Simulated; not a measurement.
## The antisite N_Al in AlN (F-43m) at charge 0

How does the lattice of AlN (F-43m) respond to N_Al at charge 0, and which states lie at the filling edge? The model is a cell of 54 host atoms with 1 Al taken out and 1 N put in.

Calculated with an electronic-structure code; plane-wave PAW DFT, r2SCAN and PBEsol; relaxation and single points of a defect supercell.

### 1. Set-up

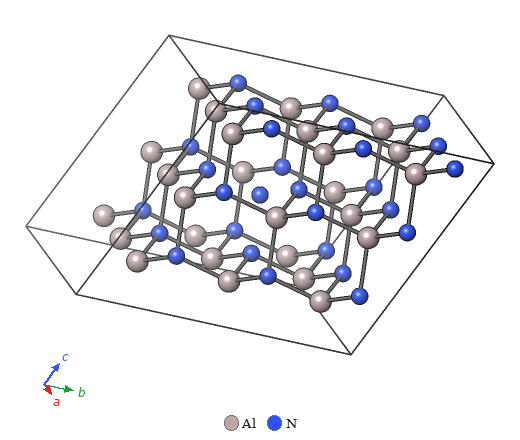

The starting structure, seen from a free direction (aluminium light grey, nitrogen blue).

The cell holds 54 atoms: 26 Al and 28 N. Its edges and angles: a = 9.270 Å, b = 9.270 Å, c = 9.270 Å, α = 60.0°, β = 60.0°, γ = 60.0°. It derives from AlN (space group F-43m). Nearest the centre at fractional (0.333, 0.667, 0.667): N35 at 0.00 Å, N30 at 1.89 Å, N34 at 1.89 Å, N18 at 1.89 Å, N36 at 1.89 Å, Al25 at 3.09 Å, Al17 at 3.09 Å, Al5 at 3.09 Å.

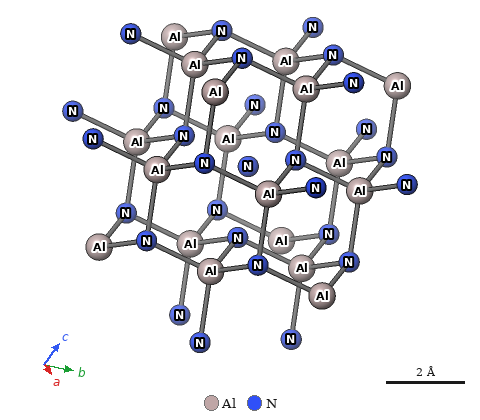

The atoms within 5 Å of the centre.

Coordinates:

```xyz
54
Lattice="0.0000 6.5546 6.5546 6.5546 0.0000 6.5546 6.5546 6.5546 0.0000" Properties=species:S:1:pos:R:3 pbc="T T T"
Al    0.0000    0.0000    0.0000
N     1.0924    1.0924    1.0924
Al    2.1849    2.1849    0.0000
N     3.2773    3.2773    1.0924
Al    4.3698    4.3698    0.0000
N     5.4622    5.4622    1.0924
Al    2.1849    0.0000    2.1849
N     3.2773    1.0924    3.2773
Al    4.3698    2.1849    2.1849
N     5.4622    3.2773    3.2773
Al    6.5546    4.3698    2.1849
N     7.6471    5.4622    3.2773
Al    4.3698    0.0000    4.3698
N     5.4622    1.0924    5.4622
Al    6.5546    2.1849    4.3698
N     7.6471    3.2773    5.4622
Al    8.7395    4.3698    4.3698
N     9.8320    5.4622    5.4622
Al    0.0000    2.1849    2.1849
N     1.0924    3.2773    3.2773
Al    2.1849    4.3698    2.1849
N     3.2773    5.4622    3.2773
Al    4.3698    6.5546    2.1849
N     5.4622    7.6471    3.2773
Al    2.1849    2.1849    4.3698
N     3.2773    3.2773    5.4622
Al    4.3698    4.3698    4.3698
N     5.4622    5.4622    5.4622
Al    6.5546    6.5546    4.3698
N     7.6471    7.6471    5.4622
Al    4.3698    2.1849    6.5546
N     5.4622    3.2773    7.6471
Al    6.5546    4.3698    6.5546
N     7.6471    5.4622    7.6471
N     8.7395    6.5546    6.5546
N     9.8320    7.6471    7.6471
Al    0.0000    4.3698    4.3698
N     1.0924    5.4622    5.4622
Al    2.1849    6.5546    4.3698
N     3.2773    7.6471    5.4622
Al    4.3698    8.7395    4.3698
N     5.4622    9.8320    5.4622
Al    2.1849    4.3698    6.5546
N     3.2773    5.4622    7.6471
Al    4.3698    6.5546    6.5546
N     5.4622    7.6471    7.6471
Al    6.5546    8.7395    6.5546
N     7.6471    9.8320    7.6471
Al    4.3698    4.3698    8.7395
N     5.4622    5.4622    9.8320
Al    6.5546    6.5546    8.7395
N     7.6471    7.6471    9.8320
Al    8.7395    8.7395    8.7395
N     9.8320    9.8320    9.8320
```

The host's dielectric constants go in as inputs: 4.64 for the electrons alone, 8.52 with the ions, computed on the host (DFPT, PBEsol, on the r2SCAN cell), and a cell off the functional's own equilibrium shifts the ionic part.

The cell's shortest repeat is 9.3 Å.

### 2. Geometry, r2SCAN

Each atom starts 0.05 Å or so off its site in a random direction: a symmetric start keeps its symmetry, and would miss off-centre moves and Jahn–Teller distortions. Forces are taken at one point at (¼, ¼, ¼).

Input file q0.relax/input.yaml:

```yaml
crystal:
  lattice:
    - [0.0, 2.18487925, 2.18487925]
    - [2.18487925, 0.0, 2.18487925]
    - [2.18487925, 2.18487925, 0.0]
  atoms:
    - { symbol: Al, position: [0.0, 0.0, 0.0] }
    - { symbol: "N", position: [0.25, 0.25, 0.25] }
  supercell: [3, 3, 3]
  defects: [{ substitution: { at: 34, symbol: "N" } }]
basis:
  ecutwfc: 500
  xc_grid: 2
hamiltonian:
  xc: r2scan
kpoints:
  mp_grid: { grid: [1, 1, 1], shift: [0.25, 0.25, 0.25] }
scf:
  occupations: { method: fixed }
  max_iter: 80
output:
  forces: true
  charged_corrections: { epsilon: 4.64, static_epsilon: 8.52 }
relax:
  f_tol: 0.02
  max_steps: 80
  random_displacement: { amplitude: 0.05, seed: 2583 }
checkpoint:
  write: "../q0.relax.run"
  compress: false
  write_wavefunctions: true
  write_every: 100000
```

Started as:

```
> dft run input.yaml --threads 4 --pin off --max-ram 7536MiB --backend cpu --events-out ev --progress --plain --runs-dir out
```

Numbers of over 12 decimals in the logs are rounded to 6 here.

The program printed:

```text
[... repeated set-up lines and file paths are left out, and long positions are rounded to six places ...]
Engine: dft, aarch64-unknown-linux-gnu
Pseudopotentials: kind: paw
Pseudopotential: Al, paw, valence charge 3, recommended cutoff 500 eV (meta_gga), Al.paw
Pseudopotential: N, paw, valence charge 5, recommended cutoff 500 eV (meta_gga), N.paw
Functional definition: r2SCAN
  parameter k0 = 0.174
  parameter k1 = 0.065
  parameter a1 = 4.9479
  exchange = r2scan_x(k0 = k0, k1 = k1, a1 = a1)
  correlation = r2scan_c
Crystal: 54 atoms, lattice volume = 563.217 Å³
Basis set: ecut = 500 eV, 14331 PW (Γ), exchange–correlation on 144×144×144 points (8 copies of the dense FFT grid, shifted against one another)
Bands: 163, of which v1, the nominal top of the filled ones, is band 109 counted from 1 (108 counted from 0)
Symmetry: 1 space group operations
k-points: 1
Non-local potential: Al, projectors of the file, l = 0: 2, l = 1: 2, l = 2: 1
Non-local potential: N, projectors of the file, l = 0: 2, l = 1: 2, l = 2: 1
PAW form: soft (Blöchl's): semilocal exchange-correlation on the pseudo side does not see the compensation charge
PAW frozen core: Al, regenerated for the run's functional (the file was generated under x = pbe(κ = 0.804, μ = 0.219515), c = pbe(β = 0.066725))
PAW frozen core: N, regenerated for the run's functional (the file was generated under x = pbe(κ = 0.804, μ = 0.219515), c = pbe(β = 0.066725))
PAW one-centre angular grid: Al, 302 points (default); XC on 160 Gauss nodes
PAW one-centre angular grid: N, 302 points (default); XC on 160 Gauss nodes
Initial density: superposition of atomic densities (neutral atoms: chi_scale 0, normalization atom), corrected by the library's trained network
Initial wavefunctions: pseudopotential atomic-orbital guess
Functional: x = r2scan, c = r2scan; τ floored in thin density (d = 2e-4 eV/Å³)
SCF iter   1: F=—  HF=-24895.993193 eV  |F-HF|=—  |Δ(HF+E_count)|=         —  Δρ=1.00e-2  dr2=8.33e-1  dr2_τ=4.31e0  ethr=1.77e-3  ⟨swp⟩=5.0  Hψ=562  notcnv=0  defer=52
preconditioner: auto → Resta (q_TF=auto, 2.329 Å⁻¹)  ε∞=3.7  [insulator: Δε(μ)=2.372 eV  Ē_g=14.048 eV  n_scr=112 (ndim 8)  ℏωp=23.1 eV  f_vac=0.000  ε∞_Penn≈3.7]
SCF iter   2: F=—  HF=-24897.817690 eV  |F-HF|=—  |Δ(HF+E_count)|=    1.82e0  Δρ=6.08e-3  dr2=1.96e-1  dr2_τ=9.63e-3  ethr=3.82e-4  ⟨swp⟩=2.0  Hψ=281  notcnv=0  defer=52
SCF iter   3: F=—  HF=-24897.792164 eV  |F-HF|=—  |Δ(HF+E_count)|=   2.55e-2  Δρ=2.32e-3  dr2=2.97e-2  dr2_τ=4.34e-3  ethr=8.98e-5  ⟨swp⟩=2.0  Hψ=197  notcnv=0  defer=52
SCF iter   4: F=—  HF=-24897.790323 eV  |F-HF|=—  |Δ(HF+E_count)|=   1.84e-3  Δρ=1.52e-3  dr2=1.54e-2  dr2_τ=2.31e-3  ethr=1.36e-5  ⟨swp⟩=3.0  Hψ=229  notcnv=0  defer=52
SCF iter   5: F=—  HF=-24897.788050 eV  |F-HF|=—  |Δ(HF+E_count)|=   2.27e-3  Δρ=4.34e-4  dr2=1.16e-3  dr2_τ=9.67e-5  ethr=7.05e-6  ⟨swp⟩=2.0  Hψ=200  notcnv=0  defer=52
SCF iter   6: F=—  HF=-24897.787684 eV  |F-HF|=—  |Δ(HF+E_count)|=   3.66e-4  Δρ=1.77e-4  dr2=1.98e-4  dr2_τ=2.60e-5  ethr=5.33e-7  ⟨swp⟩=2.0  Hψ=274  notcnv=0  defer=49
SCF iter   7: F=—  HF=-24897.787687 eV  |F-HF|=—  |Δ(HF+E_count)|=   3.01e-6  Δρ=5.16e-5  dr2=1.48e-5  dr2_τ=3.19e-6  ethr=9.08e-8  ⟨swp⟩=2.0  Hψ=198  notcnv=0  defer=52
SCF iter   8: F=-24897.787688 eV  HF=-24897.787688 eV  |F-HF|=2.73e-7  |Δ(HF+E_count)|=   9.46e-7  Δρ=1.56e-5  dr2=1.16e-6  dr2_τ=6.81e-8  ethr=4.59e-9  ⟨swp⟩=4.0  Hψ=386  notcnv=0
SCF 1 converged in 8 iterations: F = -24897.787688 eV  dr2 = 1.16e-6
  greatest PAW one-centre occupation: 0.903 electrons in one spin orbital (limit 2), on the N atom at site 34 (counted from 0), in its partial waves of l = 0
relax step   1: F+E_penalty+E_count = -24897.78768780 eV  Δ(F+E_penalty+E_count) = +0.000e0 eV  max|allowed force component| = 1.987e0 eV/Å  Δτ_max = 0.0000 Å  (8 SCF iters, dr2 threshold 1.00e-5 eV, accepted)
[... the SCF cycles and remarks between the steps are left out from here to the last step ...]
relax step   2: F+E_penalty+E_count = -24898.86144664 eV  Δ(F+E_penalty+E_count) = -1.074e0 eV  max|allowed force component| = 1.092e0 eV/Å  Δτ_max = 0.0514 Å  (7 SCF iters, dr2 threshold 1.00e-4 eV, accepted)
relax step   3: F+E_penalty+E_count = -24899.37649689 eV  Δ(F+E_penalty+E_count) = -5.151e-1 eV  max|allowed force component| = 7.593e-1 eV/Å  Δτ_max = 0.2000 Å  (8 SCF iters, dr2 threshold 7.45e-5 eV, accepted)
relax step   4: F+E_penalty+E_count = -24899.58505499 eV  Δ(F+E_penalty+E_count) = -2.086e-1 eV  max|allowed force component| = 1.177e0 eV/Å  Δτ_max = 0.1651 Å  (7 SCF iters, dr2 threshold 1.00e-4 eV, accepted)
relax step   5: F+E_penalty+E_count = -24899.58299658 eV  Δ(F+E_penalty+E_count) = +2.058e-3 eV  max|allowed force component| = 9.600e-1 eV/Å  Δτ_max = 0.1282 Å  (7 SCF iters, dr2 threshold 1.00e-4 eV, rejected (line search))
relax step   6: F+E_penalty+E_count = -24899.65641681 eV  Δ(F+E_penalty+E_count) = -7.136e-2 eV  max|allowed force component| = 2.109e-1 eV/Å  Δτ_max = 0.0624 Å  (9 SCF iters, accepted)
relax step   7: F+E_penalty+E_count = -24899.66846477 eV  Δ(F+E_penalty+E_count) = -1.205e-2 eV  max|allowed force component| = 1.092e-1 eV/Å  Δτ_max = 0.0462 Å  (7 SCF iters, dr2 threshold 2.78e-6 eV, accepted)
relax step   8: F+E_penalty+E_count = -24899.67432826 eV  Δ(F+E_penalty+E_count) = -5.863e-3 eV  max|allowed force component| = 1.744e-1 eV/Å  Δτ_max = 0.0385 Å  (8 SCF iters, dr2 threshold 7.45e-7 eV, accepted)
relax step   9: F+E_penalty+E_count = -24899.69040659 eV  Δ(F+E_penalty+E_count) = -1.608e-2 eV  max|allowed force component| = 4.073e-1 eV/Å  Δτ_max = 0.0665 Å  (7 SCF iters, dr2 threshold 8.16e-6 eV, accepted)
relax step  10: F+E_penalty+E_count = -24899.72201069 eV  Δ(F+E_penalty+E_count) = -3.160e-2 eV  max|allowed force component| = 7.514e-1 eV/Å  Δτ_max = 0.0681 Å  (6 SCF iters, dr2 threshold 1.00e-4 eV, accepted)
relax step  11: F+E_penalty+E_count = -24899.79001301 eV  Δ(F+E_penalty+E_count) = -6.800e-2 eV  max|allowed force component| = 1.082e0 eV/Å  Δτ_max = 0.1950 Å  (7 SCF iters, dr2 threshold 1.00e-4 eV, accepted)
relax step  12: F+E_penalty+E_count = -24899.89788557 eV  Δ(F+E_penalty+E_count) = -1.079e-1 eV  max|allowed force component| = 2.952e-1 eV/Å  Δτ_max = 0.0730 Å  (7 SCF iters, dr2 threshold 1.00e-4 eV, accepted)
relax step  13: F+E_penalty+E_count = -24899.90136114 eV  Δ(F+E_penalty+E_count) = -3.476e-3 eV  max|allowed force component| = 1.010e-1 eV/Å  Δτ_max = 0.0204 Å  (7 SCF iters, dr2 threshold 6.49e-6 eV, accepted)
relax step  14: F+E_penalty+E_count = -24899.90471289 eV  Δ(F+E_penalty+E_count) = -3.352e-3 eV  max|allowed force component| = 2.371e-2 eV/Å  Δτ_max = 0.0123 Å  (6 SCF iters, dr2 threshold 7.59e-7 eV, accepted)
SCF iter   1: F=—  HF=-24899.905063 eV  |F-HF|=—  |Δ(HF+E_count)|=         —  Δρ=1.34e-4  dr2=1.57e-4  dr2_τ=1.13e-4  ethr=4.89e-7  ⟨swp⟩=4.0  Hψ=324  notcnv=0  defer=52
SCF iter   2: F=—  HF=-24899.905038 eV  |F-HF|=—  |Δ(HF+E_count)|=   2.50e-5  Δρ=7.32e-5  dr2=2.90e-5  dr2_τ=6.59e-6  ethr=7.22e-8  ⟨swp⟩=2.0  Hψ=280  notcnv=0  defer=45
SCF iter   3: F=—  HF=-24899.904783 eV  |F-HF|=—  |Δ(HF+E_count)|=   2.55e-4  Δρ=3.78e-5  dr2=1.00e-5  dr2_τ=1.03e-6  ethr=1.33e-8  ⟨swp⟩=2.0  Hψ=227  notcnv=0  defer=45
SCF iter   4: F=—  HF=-24899.904782 eV  |F-HF|=—  |Δ(HF+E_count)|=   9.58e-7  Δρ=1.81e-5  dr2=2.11e-6  dr2_τ=3.14e-7  ethr=4.61e-9  ⟨swp⟩=2.0  Hψ=227  notcnv=0  defer=45
SCF iter   5: F=—  HF=-24899.904782 eV  |F-HF|=—  |Δ(HF+E_count)|=   3.16e-7  Δρ=5.38e-6  dr2=1.47e-7  dr2_τ=6.08e-9  ethr=9.68e-10  ⟨swp⟩=2.0  Hψ=227  notcnv=0  defer=45
SCF iter   6: F=-24899.904782 eV  HF=-24899.904782 eV  |F-HF|=5.25e-9  |Δ(HF+E_count)|=   1.82e-8  Δρ=1.71e-6  dr2=1.62e-8  dr2_τ=1.68e-9  ethr=4.59e-11  ⟨swp⟩=4.0  Hψ=467  notcnv=0
SCF 15 converged in 6 iterations: F = -24899.904782 eV  dr2 = 1.62e-8
relax step  15: F+E_penalty+E_count = -24899.90478202 eV  Δ(F+E_penalty+E_count) = -6.913e-5 eV  max|allowed force component| = 3.070e-3 eV/Å  Δτ_max = 0.0012 Å  (6 SCF iters, accepted)
NSCF: frozen V_eff on 1 k-points
the band table was solved once a step of the walk had ended and its energy, with any forces and stress, was formed, with the checks that follow a solve (962 applications of the Hamiltonian). They found nothing against the state; [...]
iter 1 solved again at ethr=7.41e-12 eV; its pass at ethr=3.10e-3 eV (dr2=1.62e-8 eV) is discarded
SCF iter   1: F=—  HF=-24899.904782 eV  |F-HF|=—  |Δ(HF+E_count)|=         —  Δρ=1.71e-6  dr2=1.62e-8  dr2_τ=1.68e-9  ethr=7.41e-12  ⟨swp⟩=1.0  Hψ=455  notcnv=0
SCF iter   2: F=-24899.904782 eV  HF=-24899.904782 eV  |F-HF|=8.95e-10  |Δ(HF+E_count)|=  5.64e-10  Δρ=9.27e-7  dr2=5.34e-9  dr2_τ=7.42e-10  ethr=7.41e-12  ⟨swp⟩=3.0  Hψ=385  notcnv=0
SCF 16 converged in 2 iterations: F = -24899.904782 eV  dr2 = 5.34e-9
NSCF: frozen V_eff on 1 k-points
the band table was solved once a step of the walk had ended and its energy, with any forces and stress, was formed, with the checks that follow a solve (653 applications of the Hamiltonian). They found nothing against the state; [...]
SCF converged after 2 iterations
Free energy (F): -24899.904782 eV
Harris-Foulkes:  -24899.904782 eV  (|F-HF|=8.95e-10)
Internal energy: -24899.904782 eV  (E = F + TS)
E sigma→0 (E₀):  -24899.904782 eV
Fermi energy:    7.664965 eV
--- Per-component energies (eV) ---
  E_band       = 264.280166
  E_kinetic    = 4432.772777
  E_local      = -6328.898983  (includes V_loc(G=0)·N_el)
  E_nonlocal   = 1504.990569
  E_hartree    = 2194.920189
  E_xc         = -2684.609221
  E_vxc        = -3261.441247  (∫ρ·V_xc dr)
  E_paw        = -15921.086358  (= ΣΔE_a)
  E_vpaw       = -649.630839  (= ΣTr[D̂ρ^β])
  E_aug_tail   = 0.000468  (compensation charges beyond the density's cutoff)
  E_vtau       = 176.646842  (kinetic-family band-sum trace: ∫τ·v_τ [+ j·A + Jᵃ·Aᵃ] dr)
  E_ewald      = -8095.603605
  E_core_change = -2.390618  (= ΣΔE_core)
  E_smearing   = -0.000000  (= −TS)
  E_closure    = 0.000000  (closes the sum)
  Σ components = -24899.904782   (vs F -24899.904782, Δ=0.00e0)
--- Forces (eV/Å), atoms counted from 1 ---
  atom   1  Al     0.00017323    -0.00008675    -0.00066723
  atom   2  N     -0.00140432    -0.00067130    -0.00184468
  [... 14 atoms left out ...]
  atom  17  Al     0.00104424     0.00104885     0.00075434
  atom  18  N     -0.00091823    -0.00065959    -0.00141407
  [... 10 atoms left out ...]
  atom  29  Al     0.00065057     0.00172941     0.00025791
  atom  30  N     -0.00120823    -0.00097106    -0.00167481
  [... 2 atoms left out ...]
  atom  33  Al     0.00156126     0.00182756     0.00145811
  atom  34  N     -0.00096722    -0.00110345    -0.00157481
  atom  35  N     -0.00186351    -0.00119501    -0.00134901
  atom  36  N     -0.00294683    -0.00308965    -0.00390290
  [... 14 atoms left out ...]
  atom  51  Al     0.00118346    -0.00144101    -0.00223968
  [... 1 atom left out ...]
  atom  53  Al    -0.00163381     0.00092260    -0.00005001
  [... 1 atom left out ...]
  max |Σ_I F_I| component: 5.16e-2 eV/Å
--- Band table (eV) ---
  k-point 0: bands = ["-14.0427", "-9.0021", "-8.2812", "-7.9499", [... 155 left out ...] "17.8464", "17.9086", "17.9091", "18.3583"]
--- Relaxed structure (15 steps of the walk, 14 accepted, 0 SCFs on fresh bases) ---
  F+E_penalty+E_count = -24899.90478202 eV   max|allowed force component| = 3.070e-3 eV/Å
  atoms:
    - { symbol: Al, position: [-0.001497, -0.000158, 0.000453] }
    - { symbol: N, position: [0.082521, 0.082953, 0.083573] }
    [... 14 atoms left out ...]
    - { symbol: Al, position: [0.003019, 0.666992, 0.667615] }
    - { symbol: N, position: [0.061246, 0.759540, 0.760093] }
    [... 10 atoms left out ...]
    - { symbol: Al, position: [0.334071, 0.335949, 0.667604] }
    - { symbol: N, position: [0.426556, 0.394257, 0.760075] }
    [... 2 atoms left out ...]
    - { symbol: Al, position: [0.334080, 0.666994, 0.336543] }
    - { symbol: N, position: [0.426584, 0.759542, 0.394752] }
    - { symbol: N, position: [0.351111, 0.684107, 0.684618] }
    - { symbol: N, position: [0.407622, 0.740606, 0.741120] }
    [... 14 atoms left out ...]
    - { symbol: Al, position: [0.666881, 0.665533, 0.331732] }
    [... 1 atom left out ...]
    - { symbol: Al, position: [0.679863, 0.659456, 0.660000] }
    [... 1 atom left out ...]
```

It took 2 min on 4 threads of Arm Neoverse V1, shared host; peak memory 1.2 GiB; 7.9 min of CPU time.

The steps of the relaxation:

| step | energy less that of the first step (eV) | largest force component (eV/Å) |
| --- | --- | --- |
| 1 | 0.0000 | 1.9872 |
| 2 | -1.0738 | 1.0917 |
| 3 | -1.5888 | 0.7593 |
| 4 | -1.7974 | 1.1770 |
| 5 | -1.7953 | 0.9600 |
| 6 | -1.8687 | 0.2109 |
| 7 | -1.8808 | 0.1092 |
| 8 | -1.8866 | 0.1744 |
| 9 | -1.9027 | 0.4073 |
| 10 | -1.9343 | 0.7514 |
| 11 | -2.0023 | 1.0819 |
| 12 | -2.1102 | 0.2952 |
| 13 | -2.1137 | 0.1010 |
| 14 | -2.1170 | 0.0237 |
| 15 | -2.1171 | 0.0031 |

Relaxation step 5 was tried and not accepted.

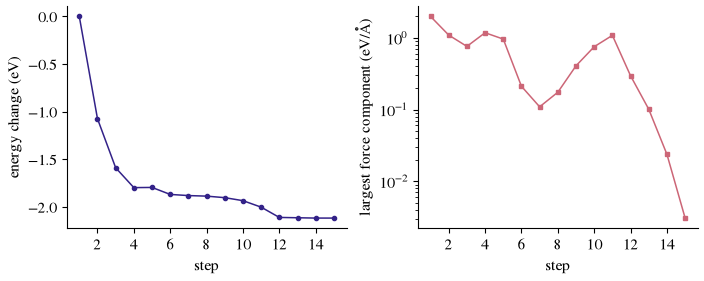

Energy and largest force along the relaxation.

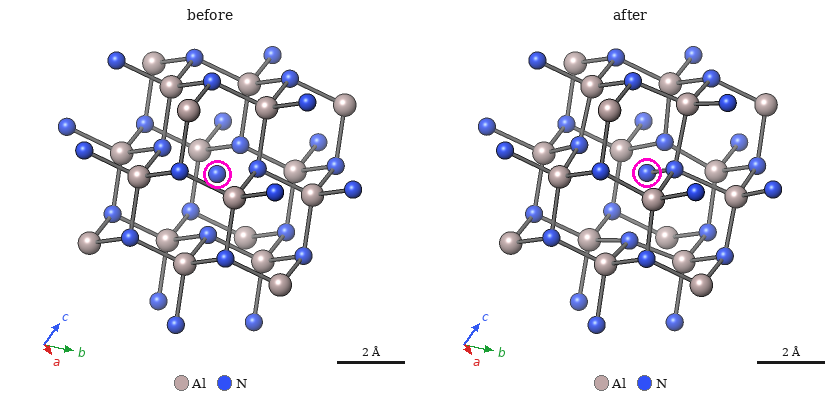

Before and after: the atoms that start within 5 Å of the centre. N35, which moves most, is ringed if it is among them.

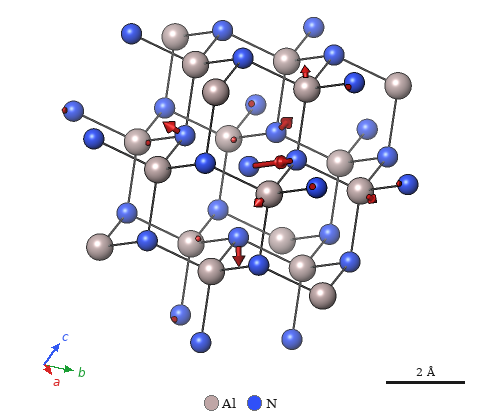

Displacements in the relaxation from the typed sites near the centre, exaggerated, the mean shift taken out; the longest in the cell stands for 0.40 Å.

The atoms that moved most (Å, from the sites as typed, ahead of the random displacement, the mean shift of all atoms taken out):

| atom | dx | dy | dz | length |
| --- | --- | --- | --- | --- |
| N35 | 0.234 | 0.233 | 0.234 | 0.405 |
| N36 | -0.118 | -0.118 | -0.118 | 0.204 |
| N34 | -0.079 | -0.079 | 0.131 | 0.172 |
| N18 | 0.130 | -0.079 | -0.079 | 0.172 |
| N30 | -0.079 | 0.130 | -0.079 | 0.172 |
| Al23 | 0.042 | -0.090 | 0.042 | 0.108 |
| Al53 | -0.089 | 0.042 | 0.042 | 0.107 |
| Al31 | 0.042 | 0.042 | -0.089 | 0.107 |

The largest force component ends at 0.0031 eV/Å, within the tolerance of 0.02 eV/Å. The energy fell by 2.12 eV, counted from the randomly displaced start.

Neighbours of N35 at the end:

| atom | distance (Å) |
| --- | --- |
| N36 | 1.283 |
| N30 | 2.220 |
| N18 | 2.220 |
| N34 | 2.220 |
| Al23 | 2.837 |
| Al31 | 2.837 |
| Al53 | 2.838 |
| Al5 | 3.128 |
| Al21 | 3.128 |
| Al47 | 3.128 |
| Al25 | 3.128 |
| Al51 | 3.128 |
| Al13 | 3.128 |

Among the atoms that came to bonding distance: N36–N35 1.28 Å (from 1.89).

(Part 1 of 2 ends here.)

[Logs are printed without paths, hosts, clocks, repeated set-up lines and the standing remarks that a program may print on its own settings, such as how far it seeks lower states.]

[Hosts, paths, dates, database ids (printed as entryN), source tags and the programs' standing remarks are cut or masked in the printed files.]

[A defect's name tells the site on which it was built; relaxed atoms can leave that site.]

[For some hosts the program warned that the k-mesh of the response run may be too coarse for force constants and the static dielectric constant; such warnings are not shown here.]
